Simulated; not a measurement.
# GeOF (quartet): wB97M-V, B2PLYP, RPA-PBE over vertical spin and charge gaps and displaced geometries, cc-pVDZ

How well do these functionals follow the top wave-function level for GeOF (quartet) over vertical spin and charge gaps and displaced geometries?

The runs use an electronic-structure code, Gaussian basis; cc-pVDZ, all electrons in the functionals, frozen cores in the correlation of double hybrids and RPA.

The runs, in order: wB97M-V, B2PLYP, RPA-PBE, at charge 0, quartet; charge 0, doublet; charge 0, sextet; charge 1, triplet; charge 1, quintet; displaced geometry v1; displaced geometry v2.

35 further runs of the same task are left out: 6 for a known fault of the program, 14 that didn't finish, 15 set aside as unsound or not needed.

## Step 1: What is computed

The geometry is a PBE0/def2-TZVP stationary point (not a proven minimum). No spin-orbit coupling is included. The filled d shell of Ge may be among the frozen orbitals whatever the setting's name suggests; the logs give the count.

3 atoms, charge 0, spin multiplicity 4.

Atoms are counted from 1 here; the program's logs count them from 0.

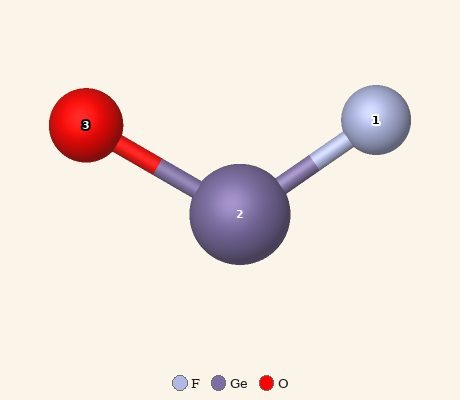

The structure; fluorine light blue, germanium purple, oxygen red; atoms are numbered from 1 in the order of the file.

No dispersion term is added; wB97M-V holds VV10 nonlocal correlation.

The geometry shown and the zero of energy belong to the point charge 0, quartet. The yardstick, UCCSDT(Q), and other wave-function levels (R restricted, U unrestricted, valence and pair active spaces) come from earlier runs.

## Step 2: wB97M-V, charge 0, quartet

in.yaml

```yaml
crystal:
  periodic: [false, false, false]
  atoms:
    - {symbol: F, position_ang: [0.000000, -0.645985, 1.436381]}
    - {symbol: Ge, position_ang: [0.000000, 0.314554, -0.019243]}
    - {symbol: O, position_ang: [0.000000, -0.661055, -1.618255]}
basis:
  gaussian: {orbitals: cc-pVDZ}
magnetization: {spin_polarized: true, initial_magnetization: 3}
hamiltonian: {xc: {name: wB97M-V}}
output: {forces: true, orbitals: {seedname: orbitals}}
```

Command:

```
$ dft run in.yaml --threads 1 --pin off --events-out ev --progress --plain --max-ram 2393MiB
```

Log, cut to the lines that bear on the results:

```text
Functional definition: wB97M-V
  name "wB97M-V"
  cite "Mardirossian & Head-Gordon, J. Chem. Phys. 144, 214110 (2016) doi:10.1063/1.4952647"
  cite "Becke, J. Chem. Phys. 107, 8554 (1997) doi:10.1063/1.475007"
  cite "Vydrov & Van Voorhis, J. Chem. Phys. 133, 244103 (2010) doi:10.1063/1.3521275"
  # Of w^i u^j: cxij and so on, Table III.
[...]
  gx(w, u) = 1 - cx + cx01*u + cx10*w
  gss(w, u) = css00 + css04*u^4 + css10*w + css20*w^2 + css43*w^4*u^3
  gos(w, u) = cos00 + cos10*w + (cos20 + cos21*u)*w^2 + (cos60 + cos61*u)*w^6
[...]
      + integral(e_c_pw_mod_opposite_spin*gos(b97_w_opposite, b97_u_opposite)) + vv10(b, c)
589 factors; integrals over basis functions are off by at most 6.3e-4 eV
128 factors; integrals over basis functions are off by at most 4.1e-6 eV
[...]
mean field -61272.98323738 eV, -2251.7406016540 hartree, gradient 7.3e-8 eV, S^2 3.761522; 2 other end points of the search recorded, 0 dependent functions left out
[...]
reference -61272.98326542 eV, -2251.7406026846 hartree; 26, 23 occupied and 29, 32 virtual orbitals, 589 factors
Total energy: -61272.98326542 eV, -2251.7406026846 hartree
Atom 0 at     0.000000    -0.645985     1.436381 Å, force     0.000000    -0.341903     0.533005 eV/Å
Atom 1 at     0.000000     0.314554    -0.019243 Å, force    -0.000000     0.603643    -0.089371 eV/Å
Atom 2 at     0.000000    -0.661055    -1.618255 Å, force     0.000000    -0.261740    -0.443634 eV/Å
Dipole moment:     0.000000     0.323428    -0.113239 e Å
```

Wall time 33 s (1 thread of Arm Neoverse V2, shared host); peak memory 0.26 GiB.

From the report: ⟨S²⟩ of the determinant 3.762 (pure quartet: 3.75).

## Step 3: wB97M-V, charge 0, doublet

in.yaml, as its differences from that of step 2:

```diff
@@ -8,3 +8,3 @@
   gaussian: {orbitals: cc-pVDZ}
-magnetization: {spin_polarized: true, initial_magnetization: 3}
+magnetization: {spin_polarized: true, initial_magnetization: 1}
 hamiltonian: {xc: {name: wB97M-V}}
```

Launched as before.

Log, cut to the lines that bear on the results:

```text
Functional definition: wB97M-V
  name "wB97M-V"
  cite "Mardirossian & Head-Gordon, J. Chem. Phys. 144, 214110 (2016) doi:10.1063/1.4952647"
  cite "Becke, J. Chem. Phys. 107, 8554 (1997) doi:10.1063/1.475007"
  cite "Vydrov & Van Voorhis, J. Chem. Phys. 133, 244103 (2010) doi:10.1063/1.3521275"
  # Of w^i u^j: cxij and so on, Table III.
[...]
  gx(w, u) = 1 - cx + cx01*u + cx10*w
  gss(w, u) = css00 + css04*u^4 + css10*w + css20*w^2 + css43*w^4*u^3
  gos(w, u) = cos00 + cos10*w + (cos20 + cos21*u)*w^2 + (cos60 + cos61*u)*w^6
[...]
      + integral(e_c_pw_mod_opposite_spin*gos(b97_w_opposite, b97_u_opposite)) + vv10(b, c)
589 factors; integrals over basis functions are off by at most 6.3e-4 eV
128 factors; integrals over basis functions are off by at most 4.1e-6 eV
[...]
mean field -61276.18297003 eV, -2251.8581896599 hartree, gradient 9.3e-6 eV, S^2 0.760221; 3 other end points of the search recorded, 0 dependent functions left out
[...]
reference -61276.18299847 eV, -2251.8581907051 hartree; 25, 24 occupied and 30, 31 virtual orbitals, 589 factors
Total energy: -61276.18299847 eV, -2251.8581907051 hartree
Atom 0 at     0.000000    -0.645985     1.436381 Å, force     0.000000    -0.687349     0.109669 eV/Å
Atom 1 at     0.000000     0.314554    -0.019243 Å, force    -0.000000     0.107960    -1.976843 eV/Å
Atom 2 at     0.000000    -0.661055    -1.618255 Å, force     0.000000     0.579389     1.867173 eV/Å
Dipole moment:     0.000000     0.312910     0.127386 e Å
```

Wall time 16 s (1 thread of Arm Neoverse V2, shared host).

From the report: ⟨S²⟩ of the determinant 0.760 (pure doublet: 0.75).

From charge 0, quartet: -73.8 kcal/mol.

## Step 4: wB97M-V, charge 0, sextet

in.yaml, as its differences from that of step 3:

```diff
@@ -8,3 +8,3 @@
   gaussian: {orbitals: cc-pVDZ}
-magnetization: {spin_polarized: true, initial_magnetization: 1}
+magnetization: {spin_polarized: true, initial_magnetization: 5}
 hamiltonian: {xc: {name: wB97M-V}}
```

Launched as before.

Log, cut to the lines that bear on the results:

```text
Functional definition: wB97M-V
  name "wB97M-V"
  cite "Mardirossian & Head-Gordon, J. Chem. Phys. 144, 214110 (2016) doi:10.1063/1.4952647"
  cite "Becke, J. Chem. Phys. 107, 8554 (1997) doi:10.1063/1.475007"
  cite "Vydrov & Van Voorhis, J. Chem. Phys. 133, 244103 (2010) doi:10.1063/1.3521275"
  # Of w^i u^j: cxij and so on, Table III.
[...]
  gx(w, u) = 1 - cx + cx01*u + cx10*w
  gss(w, u) = css00 + css04*u^4 + css10*w + css20*w^2 + css43*w^4*u^3
  gos(w, u) = cos00 + cos10*w + (cos20 + cos21*u)*w^2 + (cos60 + cos61*u)*w^6
[...]
      + integral(e_c_pw_mod_opposite_spin*gos(b97_w_opposite, b97_u_opposite)) + vv10(b, c)
589 factors; integrals over basis functions are off by at most 6.3e-4 eV
128 factors; integrals over basis functions are off by at most 4.1e-6 eV
[...]
mean field -61265.71608387 eV, -2251.4735386884 hartree, gradient 6.6e-5 eV, S^2 8.756896; 5 other end points of the search recorded, 0 dependent functions left out
[...]
reference -61265.71611231 eV, -2251.4735397336 hartree; 27, 22 occupied and 28, 33 virtual orbitals, 589 factors
Total energy: -61265.71611231 eV, -2251.4735397336 hartree
Atom 0 at     0.000000    -0.645985     1.436381 Å, force     0.000000    -0.135161     2.554703 eV/Å
Atom 1 at     0.000000     0.314554    -0.019243 Å, force    -0.000000     3.325874     4.988412 eV/Å
Atom 2 at     0.000000    -0.661055    -1.618255 Å, force     0.000000    -3.190714    -7.543115 eV/Å
Dipole moment:     0.000000     0.071547    -0.815149 e Å
```

Run time: 15 s. Hardware: 1 thread of Arm Neoverse V2, shared host.

From the report: ⟨S²⟩ of the determinant 8.757 (pure sextet: 8.75).

From charge 0, quartet: +167.6 kcal/mol.

## Step 5: wB97M-V, charge 1, triplet

in.yaml, as its differences from that of step 4:

```diff
@@ -8,3 +8,4 @@
   gaussian: {orbitals: cc-pVDZ}
-magnetization: {spin_polarized: true, initial_magnetization: 5}
+total_charge: 1
+magnetization: {spin_polarized: true, initial_magnetization: 2}
 hamiltonian: {xc: {name: wB97M-V}}
```

Launched as before.

Log, cut to the lines that bear on the results:

```text
Functional definition: wB97M-V
  name "wB97M-V"
  cite "Mardirossian & Head-Gordon, J. Chem. Phys. 144, 214110 (2016) doi:10.1063/1.4952647"
  cite "Becke, J. Chem. Phys. 107, 8554 (1997) doi:10.1063/1.475007"
  cite "Vydrov & Van Voorhis, J. Chem. Phys. 133, 244103 (2010) doi:10.1063/1.3521275"
  # Of w^i u^j: cxij and so on, Table III.
[...]
  gx(w, u) = 1 - cx + cx01*u + cx10*w
  gss(w, u) = css00 + css04*u^4 + css10*w + css20*w^2 + css43*w^4*u^3
  gos(w, u) = cos00 + cos10*w + (cos20 + cos21*u)*w^2 + (cos60 + cos61*u)*w^6
[...]
      + integral(e_c_pw_mod_opposite_spin*gos(b97_w_opposite, b97_u_opposite)) + vv10(b, c)
588 factors; integrals over basis functions are off by at most 6.3e-4 eV
128 factors; integrals over basis functions are off by at most 4.1e-6 eV
[...]
mean field -61265.51809084 eV, -2251.4662625789 hartree, gradient 1.1e-7 eV, S^2 2.020958; 2 other end points of the search recorded, 0 dependent functions left out
[...]
reference -61265.51811908 eV, -2251.4662636166 hartree; 25, 23 occupied and 30, 32 virtual orbitals, 588 factors
Total energy: -61265.51811908 eV, -2251.4662636166 hartree
Atom 0 at     0.000000    -0.645985     1.436381 Å, force     0.000000     0.577674    -1.065894 eV/Å
Atom 1 at     0.000000     0.314554    -0.019243 Å, force    -0.000000    -0.623851     0.802681 eV/Å
Atom 2 at     0.000000    -0.661055    -1.618255 Å, force     0.000000     0.046177     0.263213 eV/Å
Dipole moment:     0.000000     0.505438    -0.245006 e Å
```

Wall time 22 s (1 thread of Arm Neoverse V2, shared host); peak memory 0.25 GiB.

From the report: ⟨S²⟩ of the determinant 2.021 (pure triplet: 2.00).

From charge 0, quartet: +172.2 kcal/mol.

## Step 6: wB97M-V, charge 1, quintet

in.yaml, as its differences from that of step 5:

```diff
@@ -9,3 +9,3 @@
 total_charge: 1
-magnetization: {spin_polarized: true, initial_magnetization: 2}
+magnetization: {spin_polarized: true, initial_magnetization: 4}
 hamiltonian: {xc: {name: wB97M-V}}
```

Launched as before.

Log, cut to the lines that bear on the results:

```text
Functional definition: wB97M-V
  name "wB97M-V"
  cite "Mardirossian & Head-Gordon, J. Chem. Phys. 144, 214110 (2016) doi:10.1063/1.4952647"
  cite "Becke, J. Chem. Phys. 107, 8554 (1997) doi:10.1063/1.475007"
  cite "Vydrov & Van Voorhis, J. Chem. Phys. 133, 244103 (2010) doi:10.1063/1.3521275"
  # Of w^i u^j: cxij and so on, Table III.
[...]
  gx(w, u) = 1 - cx + cx01*u + cx10*w
  gss(w, u) = css00 + css04*u^4 + css10*w + css20*w^2 + css43*w^4*u^3
  gos(w, u) = cos00 + cos10*w + (cos20 + cos21*u)*w^2 + (cos60 + cos61*u)*w^6
[...]
      + integral(e_c_pw_mod_opposite_spin*gos(b97_w_opposite, b97_u_opposite)) + vv10(b, c)
588 factors; integrals over basis functions are off by at most 6.3e-4 eV
128 factors; integrals over basis functions are off by at most 4.1e-6 eV
[...]
mean field -61260.63049556 eV, -2251.2866467652 hartree, gradient 5.2e-5 eV, S^2 6.008948; 3 other end points of the search recorded, 0 dependent functions left out
[...]
reference -61260.63052319 eV, -2251.2866477805 hartree; 26, 22 occupied and 29, 33 virtual orbitals, 588 factors
Total energy: -61260.63052319 eV, -2251.2866477805 hartree
Atom 0 at     0.000000    -0.645985     1.436381 Å, force     0.000000    -0.095704    -0.368432 eV/Å
Atom 1 at     0.000000     0.314554    -0.019243 Å, force    -0.000000     2.811307     4.313753 eV/Å
Atom 2 at     0.000000    -0.661055    -1.618255 Å, force     0.000000    -2.715603    -3.945321 eV/Å
Dipole moment:     0.000000     0.131009    -0.838690 e Å
```

Wall time 12 s (1 thread of Arm Neoverse V2, shared host).

From the report: ⟨S²⟩ of the determinant 6.009 (pure quintet: 6.00).

From charge 0, quartet: +284.9 kcal/mol.

## Step 7: wB97M-V, displaced geometry v1

in.yaml

```yaml
crystal:
  periodic: [false, false, false]
  atoms:
    - {symbol: F, position_ang: [-0.006443, -0.641508, 1.451899]}
    - {symbol: Ge, position_ang: [-0.007276, 0.302889, -0.014878]}
    - {symbol: O, position_ang: [0.040688, -0.613410, -1.656503]}
basis:
  gaussian: {orbitals: cc-pVDZ}
magnetization: {spin_polarized: true, initial_magnetization: 3}
hamiltonian: {xc: {name: wB97M-V}}
output: {orbitals: {seedname: orbitals}}
```

The command is unchanged.

Log, cut to the lines that bear on the results:

```text
Functional definition: wB97M-V
  name "wB97M-V"
  cite "Mardirossian & Head-Gordon, J. Chem. Phys. 144, 214110 (2016) doi:10.1063/1.4952647"
  cite "Becke, J. Chem. Phys. 107, 8554 (1997) doi:10.1063/1.475007"
  cite "Vydrov & Van Voorhis, J. Chem. Phys. 133, 244103 (2010) doi:10.1063/1.3521275"
  # Of w^i u^j: cxij and so on, Table III.
[...]
  gx(w, u) = 1 - cx + cx01*u + cx10*w
  gss(w, u) = css00 + css04*u^4 + css10*w + css20*w^2 + css43*w^4*u^3
  gos(w, u) = cos00 + cos10*w + (cos20 + cos21*u)*w^2 + (cos60 + cos61*u)*w^6
[...]
      + integral(e_c_pw_mod_opposite_spin*gos(b97_w_opposite, b97_u_opposite)) + vv10(b, c)
589 factors; integrals over basis functions are off by at most 6.2e-4 eV
128 factors; integrals over basis functions are off by at most 4.3e-6 eV
[...]
mean field -61272.98481626 eV, -2251.7406596768 hartree, gradient 3.0e-6 eV, S^2 3.761709; 2 other end points of the search recorded, 0 dependent functions left out
reference -61272.98484442 eV, -2251.7406607117 hartree; 26, 23 occupied and 29, 32 virtual orbitals, 589 factors
Total energy: -61272.98484442 eV, -2251.7406607117 hartree
```

It took 28 s on 1 thread of Arm Neoverse V2, shared host; peak memory 0.26 GiB.

From the report: ⟨S²⟩ of the determinant 3.762 (pure quartet: 3.75).

From charge 0, quartet: 0.0 kcal/mol.

## Step 8: wB97M-V, displaced geometry v2

in.yaml

```yaml
crystal:
  periodic: [false, false, false]
  atoms:
    - {symbol: F, position_ang: [0.124384, -0.648062, 1.428049]}
    - {symbol: Ge, position_ang: [-0.040490, 0.320851, -0.015981]}
    - {symbol: O, position_ang: [0.036131, -0.687182, -1.623173]}
basis:
  gaussian: {orbitals: cc-pVDZ}
magnetization: {spin_polarized: true, initial_magnetization: 3}
hamiltonian: {xc: {name: wB97M-V}}
output: {orbitals: {seedname: orbitals}}
```

The command is unchanged.

Log, cut to the lines that bear on the results:

```text
Functional definition: wB97M-V
  name "wB97M-V"
  cite "Mardirossian & Head-Gordon, J. Chem. Phys. 144, 214110 (2016) doi:10.1063/1.4952647"
  cite "Becke, J. Chem. Phys. 107, 8554 (1997) doi:10.1063/1.475007"
  cite "Vydrov & Van Voorhis, J. Chem. Phys. 133, 244103 (2010) doi:10.1063/1.3521275"
  # Of w^i u^j: cxij and so on, Table III.
[...]
  gx(w, u) = 1 - cx + cx01*u + cx10*w
  gss(w, u) = css00 + css04*u^4 + css10*w + css20*w^2 + css43*w^4*u^3
  gos(w, u) = cos00 + cos10*w + (cos20 + cos21*u)*w^2 + (cos60 + cos61*u)*w^6
[...]
      + integral(e_c_pw_mod_opposite_spin*gos(b97_w_opposite, b97_u_opposite)) + vv10(b, c)
589 factors; integrals over basis functions are off by at most 6.3e-4 eV
128 factors; integrals over basis functions are off by at most 4.3e-6 eV
[...]
mean field -61272.99206865 eV, -2251.7409261973 hartree, gradient 4.8e-6 eV, S^2 3.762745; 2 other end points of the search recorded, 0 dependent functions left out
reference -61272.99209658 eV, -2251.7409272236 hartree; 26, 23 occupied and 29, 32 virtual orbitals, 589 factors
Total energy: -61272.99209658 eV, -2251.7409272236 hartree
```

Run time: 28 s. Hardware: 1 thread of Arm Neoverse V2, shared host; peak memory 0.26 GiB.

From the report: ⟨S²⟩ of the determinant 3.763 (pure quartet: 3.75).

From charge 0, quartet: -0.2 kcal/mol.

## Step 9: B2PLYP, charge 0, quartet

in.yaml

```yaml
crystal:
  periodic: [false, false, false]
  atoms:
    - {symbol: F, position_ang: [0.000000, -0.645985, 1.436381]}
    - {symbol: Ge, position_ang: [0.000000, 0.314554, -0.019243]}
    - {symbol: O, position_ang: [0.000000, -0.661055, -1.618255]}
basis:
  gaussian: {orbitals: cc-pVDZ}
magnetization: {spin_polarized: true, initial_magnetization: 3}
hamiltonian: {xc: {name: B2PLYP}}
correlation: {electrons: outside_noble_gas}
```

Same command.

Log, cut to the lines that bear on the results:

```text
Functional definition: B2PLYP
  name "B2PLYP"
  cite "Grimme, J. Chem. Phys. 124, 034108 (2006) doi:10.1063/1.2148954"
  cite "Becke, Phys. Rev. A 38, 3098 (1988) doi:10.1103/PhysRevA.38.3098"
  cite "Lee, Yang & Parr, Phys. Rev. B 37, 785 (1988) doi:10.1103/PhysRevB.37.785"
[...]
589 factors; integrals over basis functions are off by at most 6.3e-4 eV
[...]
mean field -61258.94496355 eV, -2251.2247046062 hartree, gradient 2.4e-6 eV, S^2 3.769364; 3 other end points of the search recorded, 0 dependent functions left out
16 core orbitals not correlated: weight in the atoms' cores, before any rotation towards them, 0.940 or more for the frozen orbitals, at most 0.063 for the correlated occupied ones
reference -61258.94507078 eV, -2251.2247085467 hartree; 10, 7 occupied and 29, 32 virtual orbitals, 589 factors
second order -12.78626158 eV of doubles, -0.00000000 eV of singles
Total energy: -61262.39736140 eV, -2251.3515778872 hartree
```

It took 8 s on 1 thread of Arm Neoverse V2, shared host.

From the report: ⟨S²⟩ of the determinant 3.769 (pure quartet: 3.75).

## Step 10: B2PLYP, charge 0, doublet

in.yaml, as its differences from that of step 9:

```diff
@@ -8,3 +8,3 @@
   gaussian: {orbitals: cc-pVDZ}
-magnetization: {spin_polarized: true, initial_magnetization: 3}
+magnetization: {spin_polarized: true, initial_magnetization: 1}
 hamiltonian: {xc: {name: B2PLYP}}
```

Launched as before.

Log, cut to the lines that bear on the results:

```text
Functional definition: B2PLYP
  name "B2PLYP"
  cite "Grimme, J. Chem. Phys. 124, 034108 (2006) doi:10.1063/1.2148954"
  cite "Becke, Phys. Rev. A 38, 3098 (1988) doi:10.1103/PhysRevA.38.3098"
  cite "Lee, Yang & Parr, Phys. Rev. B 37, 785 (1988) doi:10.1103/PhysRevB.37.785"
[...]
589 factors; integrals over basis functions are off by at most 6.3e-4 eV
[...]
mean field -61261.78797776 eV, -2251.3291834513 hartree, gradient 2.9e-6 eV, S^2 0.760692; 6 other end points of the search recorded, 0 dependent functions left out
16 core orbitals not correlated: weight in the atoms' cores, before any rotation towards them, 0.939 or more for the frozen orbitals, at most 0.064 for the correlated occupied ones
reference -61261.78807719 eV, -2251.3291871053 hartree; 9, 8 occupied and 30, 31 virtual orbitals, 589 factors
second order -13.92647278 eV of doubles, -0.00000000 eV of singles
Total energy: -61265.54822484 eV, -2251.4673699827 hartree
```

It took 6.5 s on 1 thread of Arm Neoverse V2, shared host.

From the report: ⟨S²⟩ of the determinant 0.761 (pure doublet: 0.75).

From charge 0, quartet: -72.7 kcal/mol.

## Step 11: B2PLYP, charge 0, sextet

in.yaml, as its differences from that of step 10:

```diff
@@ -8,3 +8,3 @@
   gaussian: {orbitals: cc-pVDZ}
-magnetization: {spin_polarized: true, initial_magnetization: 1}
+magnetization: {spin_polarized: true, initial_magnetization: 5}
 hamiltonian: {xc: {name: B2PLYP}}
```

The command is unchanged.

Log, cut to the lines that bear on the results:

```text
Functional definition: B2PLYP
  name "B2PLYP"
  cite "Grimme, J. Chem. Phys. 124, 034108 (2006) doi:10.1063/1.2148954"
  cite "Becke, Phys. Rev. A 38, 3098 (1988) doi:10.1103/PhysRevA.38.3098"
  cite "Lee, Yang & Parr, Phys. Rev. B 37, 785 (1988) doi:10.1103/PhysRevB.37.785"
[...]
589 factors; integrals over basis functions are off by at most 6.3e-4 eV
[...]
mean field -61252.14595438 eV, -2250.9748456279 hartree, gradient 4.2e-6 eV, S^2 8.761132; 8 other end points of the search recorded, 0 dependent functions left out
16 core orbitals not correlated: weight in the atoms' cores, before any rotation towards them, 0.910 or more for the frozen orbitals, at most 0.096 for the correlated occupied ones
reference -61252.14606363 eV, -2250.9748496427 hartree; 11, 6 occupied and 28, 33 virtual orbitals, 589 factors
second order -11.16868497 eV of doubles, -0.00000000 eV of singles
Total energy: -61255.16160858 eV, -2251.0856688754 hartree
```

Wall time 6 s (1 thread of Arm Neoverse V2, shared host).

From the report: ⟨S²⟩ of the determinant 8.761 (pure sextet: 8.75).

From charge 0, quartet: +166.9 kcal/mol.

## Step 12: B2PLYP, charge 1, triplet

in.yaml, as its differences from that of step 11:

```diff
@@ -8,3 +8,4 @@
   gaussian: {orbitals: cc-pVDZ}
-magnetization: {spin_polarized: true, initial_magnetization: 5}
+total_charge: 1
+magnetization: {spin_polarized: true, initial_magnetization: 2}
 hamiltonian: {xc: {name: B2PLYP}}
```

Launched as before.

Log, cut to the lines that bear on the results:

```text
Functional definition: B2PLYP
  name "B2PLYP"
  cite "Grimme, J. Chem. Phys. 124, 034108 (2006) doi:10.1063/1.2148954"
  cite "Becke, Phys. Rev. A 38, 3098 (1988) doi:10.1103/PhysRevA.38.3098"
  cite "Lee, Yang & Parr, Phys. Rev. B 37, 785 (1988) doi:10.1103/PhysRevB.37.785"
[...]
588 factors; integrals over basis functions are off by at most 6.3e-4 eV
[...]
mean field -61251.42225384 eV, -2250.9482501234 hartree, gradient 1.4e-7 eV, S^2 2.034835; 7 other end points of the search recorded, 0 dependent functions left out
16 core orbitals not correlated: weight in the atoms' cores, before any rotation towards them, 0.968 or more for the frozen orbitals, at most 0.031 for the correlated occupied ones
reference -61251.42235471 eV, -2250.9482538305 hartree; 9, 7 occupied and 30, 32 virtual orbitals, 588 factors
second order -13.19425401 eV of doubles, -0.00000000 eV of singles
Total energy: -61254.98480330 eV, -2251.0791714012 hartree
```

Run time: 13 s. Hardware: 1 thread of Arm Neoverse V2, shared host.

From the report: ⟨S²⟩ of the determinant 2.035 (pure triplet: 2.00).

From charge 0, quartet: +170.9 kcal/mol.

(Continued in part 2 of 2.)
